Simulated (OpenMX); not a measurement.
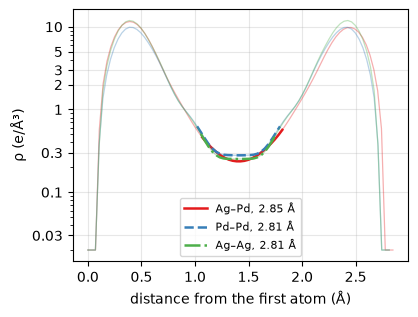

*AgPd (slab). Valence electron density along straight lines between neighbouring atoms. Thin, pale parts lie inside the atomic spheres.*

Method: Kohn-Sham DFT of a periodic cell, PBE, OpenMX 2013 PBE set in OpenMX.

Core electrons are replaced by pseudopotentials, and the valence fields are smoothed inside the atomic spheres.

```cif
data_structure
_symmetry_space_group_name_H-M 'P 1'
_symmetry_Int_Tables_number 1
_cell_length_a 2.8141
_cell_length_b 2.8141
_cell_length_c 26.6975
_cell_angle_alpha 90.000
_cell_angle_beta 90.000
_cell_angle_gamma 120.000
_cell_volume 183.09
loop_
_atom_site_label
_atom_site_type_symbol
_atom_site_fract_x
_atom_site_fract_y
_atom_site_fract_z
_atom_site_occupancy
Ag1 Ag 0.00000 0.00000 0.28093 1
Pd1 Pd 0.66667 0.33333 0.36856 1
Ag2 Ag 0.00000 0.00000 0.45619 1
Pd2 Pd 0.66667 0.33333 0.54381 1
Ag3 Ag 0.00000 0.00000 0.63144 1
Pd3 Pd 0.66667 0.33333 0.71907 1
```

### What can be read from the curves?

Ag–Pd (2.85 Å): the density is about 0.24 e/Å³ at the midpoint.
Pd–Pd (2.81 Å): the density is about 0.28 e/Å³ at the midpoint.
Ag–Ag (2.81 Å): the density is about 0.25 e/Å³ at the midpoint.

Time and hardware: the PBE single point behind this (6 atoms in its input) took 7.3 min of wall time on one thread of Intel Xeon 6975P-C (Granite Rapids). The command was `openmx AgPd.dat -nt 1 > AgPd.std`. The host was shared with other jobs.
